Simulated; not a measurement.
## Single-point calculation of WSe₂

System: WSe₂ (P6₃/mmc, 6 atoms in the cell).
Method: DFT PBE, scalar-relativistic, plane waves, PAW, no spin polarisation.

The structure derives from an entry of the Crystallography Open Database. Figures and captions count atoms from 1; the log counts them from 0 in places.

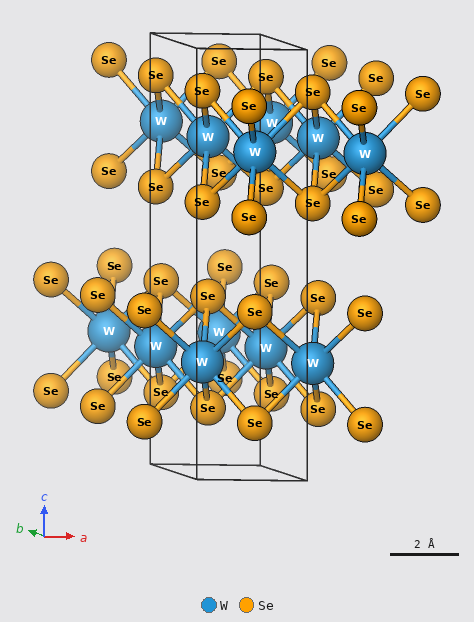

**Figure 1.** The input geometry (ball-and-stick view of the cell of the calculation, repeated 2 × 3 × 1, seen slightly off an axis; bonded neighbours outside the cell are drawn too). An atom can appear more than once, as a periodic image. Near neighbours in the periodic cell (some may lie outside the picture): W has 6 Se at 2.53 Å; Se has 3 W at 2.53 Å.

Input:
```yaml
crystal:
  lattice:
    - [3.2899984505, 0.0, 0.0]
    - [-1.6449992252, 2.8492222365, 0.0]
    - [0.0, 0.0, 12.97]
  atoms:
    - { symbol: W, position: [0.3333333333, 0.6666666667, 0.25] }
    - { symbol: W, position: [0.6666666667, 0.3333333333, 0.75] }
    - { symbol: Se, position: [0.3333333333, 0.6666666667, 0.621] }
    - { symbol: Se, position: [0.6666666667, 0.3333333333, 0.121] }
    - { symbol: Se, position: [0.3333333333, 0.6666666667, 0.879] }
    - { symbol: Se, position: [0.6666666667, 0.3333333333, 0.379] }
basis:
  ecutwfc: 420
kpoints:
  mp_grid: { grid: [6, 6, 2] }
hamiltonian:
  xc: pbe
scf:
  occupations: { method: gaussian, width: 0.1 }
output:
  forces: true
  stress: true
  eigenvalues: true
```

Launched with:
```bash
dft run input.yaml --threads 2 --pin off --max-ram 5120MiB --backend cpu --events-out ev --progress --plain --runs-dir out
```

The program's output:
```
Engine: dft, x86_64-unknown-linux-gnu
Pseudopotentials: kind: paw
Pseudopotential: W, paw, valence charge 14, recommended cutoff 420 eV (normal), W.paw
Pseudopotential: Se, paw, valence charge 16, recommended cutoff 420 eV (normal), Se.paw
Functional definition: PBE
  parameter kappa = 0.804
  parameter beta = 0.06672455060314922
  exchange = pbe_x(kappa = kappa, mu = beta*pi^2/3)
  correlation = pbe_c(beta = beta)
Crystal: 6 atoms, lattice volume = 121.580 Å³
Basis set: ecut = 420 eV, 2419 PW (Γ), exchange–correlation on 48×48×180 points (8 copies of the dense FFT grid, shifted against one another)
Bands: 56, of which v1, the nominal top of the filled ones, is band 46 counted from 1 (45 counted from 0)
Symmetry: 24 space group operations
Space group: P63/mmc (ITA 194), of the structure as read, at distance tolerance 5.0e-5 Å
k-points: 14 of 72
Non-local potential: W, projectors of the file, l = 0: 3, l = 1: 2, l = 2: 2, l = 3: 1
Non-local potential: Se, projectors of the file, l = 0: 2, l = 1: 2, l = 2: 3, l = 3: 1
PAW form: soft (Blöchl's): semilocal exchange-correlation on the pseudo side does not see the compensation charge
PAW one-centre angular grid: W, 590 points (default); XC on 64 Gauss nodes
PAW one-centre angular grid: Se, 590 points (default); XC on 64 Gauss nodes
Initial density: superposition of atomic densities (neutral atoms: chi_scale 0, normalization atom), corrected by the library's trained network
Initial wavefunctions: pseudopotential atomic-orbital guess
Functional: x = pbe(κ = 0.804, μ = 0.2195149727645171), c = pbe(β = 0.06672455060314922)
SCF iter   1: F=—  HF=-42649.193160 eV  |F-HF|=—  |Δ(HF+E_count)|=         —  Δρ=4.34e-3  dr2=5.55e-3  ethr=1.77e-3  ⟨swp⟩=5.8  Hψ=2791  notcnv=0
preconditioner: auto → Resta (q_TF=auto, 2.604 Å⁻¹)  ε∞=6.0  [insulator: Δε(μ)=0.971 eV  Ē_g=8.994 eV  σ=0.100 eV  W_gap=1.00  n_scr=40 (ndim 8)  ℏωp=20.2 eV  f_vac=0.044  D(μ)=0.00/eV (n_scr^D=0)  ε∞_Penn≈6.0]
SCF iter   2: F=—  HF=-42649.201875 eV  |F-HF|=—  |Δ(HF+E_count)|=   8.72e-3  Δρ=2.52e-3  dr2=1.83e-3  ethr=6.03e-6  ⟨swp⟩=2.0  Hψ=1327  notcnv=0
SCF iter   3: F=—  HF=-42649.206176 eV  |F-HF|=—  |Δ(HF+E_count)|=   4.30e-3  Δρ=4.38e-4  dr2=5.54e-4  ethr=1.99e-6  ⟨swp⟩=2.0  Hψ=1019  notcnv=0
automatic band count: iteration 3 solves 54 bands in place of 56: the levels show a gap, and the empty bands left out lie too high to hold charge; the band table lists the bands solved (type scf.n_extra_bands for more)
SCF iter   4: F=—  HF=-42649.206116 eV  |F-HF|=—  |Δ(HF+E_count)|=   6.00e-5  Δρ=8.99e-5  dr2=5.65e-6  ethr=6.02e-7  ⟨swp⟩=2.7  Hψ=1340  notcnv=0
SCF iter   5: F=—  HF=-42649.206098 eV  |F-HF|=—  |Δ(HF+E_count)|=   1.79e-5  Δρ=3.54e-5  dr2=7.70e-7  ethr=6.14e-9  ⟨swp⟩=2.0  Hψ=1092  notcnv=0
SCF iter   6: F=-42649.206100 eV  HF=-42649.206100 eV  |F-HF|=3.76e-8  |Δ(HF+E_count)|=   2.31e-6  Δρ=5.58e-6  dr2=5.23e-8  ethr=1.09e-10  ⟨swp⟩=4.6  Hψ=3178  notcnv=0
SCF 1 converged in 6 iterations: F = -42649.206100 eV  dr2 = 5.23e-8
  greatest PAW one-centre occupation: 1.000 electrons in one spin orbital (limit 2), on the Se atom at site 5 (counted from 0), in its partial waves of l = 2
SCF converged after 6 iterations
Free energy (F): -42649.206100 eV
Harris-Foulkes:  -42649.206100 eV  (|F-HF|=3.76e-8)
Internal energy: -42649.206100 eV  (E = F + TS)
E sigma→0 (E₀):  -42649.206100 eV
Fermi energy:    13.435867 eV
--- Per-component energies (eV) ---
  E_band       = -1683.214919
  E_kinetic    = 1379.684349
  E_local      = -11426.426653  (includes V_loc(G=0)·N_el)
  E_nonlocal   = -2379.710493
  E_hartree    = 5496.537333
  E_xc         = -953.323865
  E_vxc        = -873.934477  (∫ρ·V_xc dr)
  E_paw        = -24771.116149  (= ΣΔE_a)
  E_vpaw       = 624.109740  (= ΣTr[D̂ρ^β])
  E_aug_tail   = -0.002475  (compensation charges beyond the density's cutoff)
  E_ewald      = -9994.848148
  E_smearing   = -0.000000  (= −TS)
  E_closure    = 0.000000  (closes the sum)
  Σ components = -42649.206100   (vs F -42649.206100, Δ=0.00e0)
--- Forces (eV/Å), atoms counted from 1 ---
  atom   1  W     -0.00000000     0.00000000     0.00000000
  atom   2  W      0.00000000    -0.00000000    -0.00000000
  atom   3  Se    -0.00000000    -0.00000000    -0.17213230
  atom   4  Se     0.00000000     0.00000000    -0.17213230
  atom   5  Se    -0.00000000    -0.00000000     0.17213230
  atom   6  Se     0.00000000    -0.00000000     0.17213230
  max |Σ_I F_I| component: 5.55e-17 eV/Å
--- Stress (GPa, compression-positive) ---
        3.383262       0.000000      -0.000000
        0.000000       3.383262       0.000000
       -0.000000       0.000000       4.367627
  P = ⅓ Tr σ = 3.7114 GPa (37.114 kbar)
--- Band table (eV; the first three rows and the last of 14) ---
  k-point 0: bands = ["-61.2916", "-61.2916", "-34.8936", "-34.8936", "-34.8936", "-34.8936", "-34.8930", "-34.8930", "-34.8930", "-34.8930", "-34.8646", "-34.8646", "-34.8643", "-34.8643", "-34.8634", "-34.8634", "-34.8632", "-34.8632", "-34.8527", "-34.8524", "-34.8505", "-34.8502", "-25.5829", "-25.5829", "-25.4487", "-25.4487", "-25.4487", "-25.4487", "-2.3272", "-2.0765", "-1.1503", "-0.7305", "5.8229", "6.9273", "9.3366", "10.2840", "10.2840", "10.3014", "10.3014", "11.4018", "11.4018", "11.4570", "11.4570", "11.8526", "11.8900", "12.9570", "15.5966", "15.5966", "15.6471", "15.6471", "15.6882", "15.6882", "15.8974", "15.8974"]
  k-point 1: bands = ["-61.2916", "-61.2916", "-34.8936", "-34.8936", "-34.8936", "-34.8936", "-34.8930", "-34.8930", "-34.8930", "-34.8930", "-34.8645", "-34.8645", "-34.8645", "-34.8645", "-34.8633", "-34.8633", "-34.8633", "-34.8633", "-34.8525", "-34.8525", "-34.8504", "-34.8504", "-25.5829", "-25.5829", "-25.4487", "-25.4487", "-25.4487", "-25.4487", "-2.2202", "-2.2202", "-0.9247", "-0.9247", "6.2832", "6.2832", "10.2926", "10.2926", "10.2926", "10.2926", "10.3620", "10.3620", "11.4294", "11.4294", "11.4294", "11.4294", "12.7405", "12.7405", "15.6022", "15.6022", "15.6022", "15.6022", "15.8120", "15.8120", "15.8120", "15.8120"]
  k-point 2: bands = ["-61.2890", "-61.2890", "-34.8934", "-34.8933", "-34.8932", "-34.8932", "-34.8925", "-34.8924", "-34.8919", "-34.8919", "-34.8648", "-34.8648", "-34.8646", "-34.8645", "-34.8641", "-34.8638", "-34.8636", "-34.8633", "-34.8522", "-34.8519", "-34.8499", "-34.8497", "-25.5706", "-25.5706", "-25.5080", "-25.5080", "-25.4625", "-25.4625", "-1.9193", "-1.6734", "-0.9250", "-0.5472", "6.3378", "7.4266", "8.9595", "9.1804", "9.2463", "10.1135", "10.6523", "10.6983", "10.7951", "10.8700", "11.1115", "11.8714", "11.9044", "12.2882", "14.6110", "15.1432", "15.2162", "15.2869", "15.4835", "15.5297", "16.1140", "16.3103"]
  k-point 13: bands = ["-61.2800", "-61.2800", "-34.8918", "-34.8918", "-34.8906", "-34.8906", "-34.8904", "-34.8904", "-34.8903", "-34.8903", "-34.8664", "-34.8664", "-34.8655", "-34.8655", "-34.8645", "-34.8645", "-34.8644", "-34.8644", "-34.8503", "-34.8503", "-34.8479", "-34.8479", "-25.6248", "-25.6248", "-25.5979", "-25.5979", "-25.5276", "-25.5276", "0.1044", "0.1044", "0.2083", "0.2083", "7.1977", "7.1977", "7.3094", "7.3094", "8.2422", "8.2422", "8.6138", "8.6138", "9.5262", "9.5262", "10.2227", "10.2227", "12.6188", "12.6188", "14.2841", "14.2841", "15.3888", "15.3888", "16.1580", "16.1580", "17.3347", "17.3347"]
```

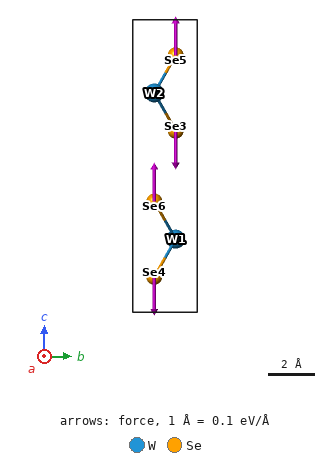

**Figure 2.** Forces on the atoms as pink arrows (ball-and-stick view of the cell of the calculation, along the a axis; atoms are numbered from 1 in the order of the input). The largest act on all 4 Se atoms (0.17 eV/Å). The geometry is not a stationary point of this energy.

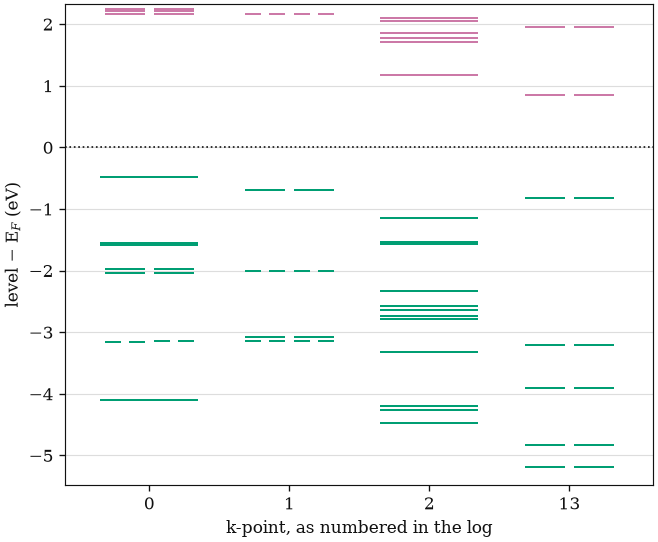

**Figure 3.** Kohn–Sham levels near the Fermi level (dotted) at the few k-points that the log prints; levels within 0.02 eV of each other stand side by side. Among these points the highest filled and lowest empty levels are 1.33 eV apart; the gap on the full mesh, 0.98 eV, has an edge at a point that isn't printed.

Summary:

- outcome: converged
- space group (tolerance 0.01 Å): P6₃/mmc (194)
- electrons treated: 92
- free energy: −42649.2061 eV
- Fermi energy: 13.436 eV
- gap on the k-point mesh: 0.98 eV
- pressure: 3.71 GPa
- largest force (length of the vector): 0.172 eV/Å
- hardware: 2 threads of Intel Xeon (Sapphire Rapids), 16 GiB of memory available, shared host
- wall time: 1.8 s (CPU time 3.3 s)
- peak memory: 0.51 GiB

Remarks:

Spin–orbit coupling is left out, which matters for W.
